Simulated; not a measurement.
# How much light does one layer of HgIBr absorb?

A sheet of HgIBr, a = 4.270 Å in the plane. Its cell was built from a single layer of CdIBr, with all Cd replaced by Hg. The run used PBE, for independent particles, on a mesh of 15 × 15 × 1 k-points, with Gaussian lines of 0.17 eV full width. The curve is for a free sheet in a vacuum, with light falling on it at a right angle.

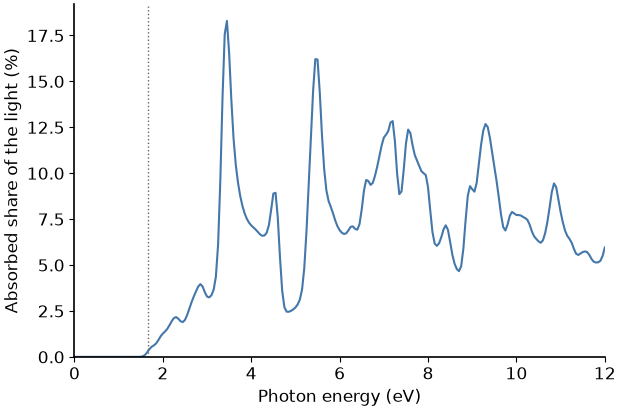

The dotted line marks the smallest vertical gap on the mesh, 1.66 eV. In the range drawn absorption is strongest at 3.5 eV, where the sheet takes up 18.3 % of the light. The first maximum lies at 2.3 eV with 2.2 %.

The attraction between electron and hole, which binds excitons especially strongly in sheets, is left out. Local fields are left out too. PBE as a rule gives too small a gap, while the missing spin–orbit coupling, sizeable for Hg and I, as a rule widens it. Whether the sheet is stable in this form isn't tested.

Unless a measurement is named, the values are calculated.

Measured cost: 87 s on 4 threads of Intel Xeon Platinum 8375C at 2.90GHz (Ice Lake), shared host (SCF and optical response, PBE, HgIBr, 3 atoms, k-mesh 7×7×1, cutoff 420 eV, dense mesh 15×15×1).
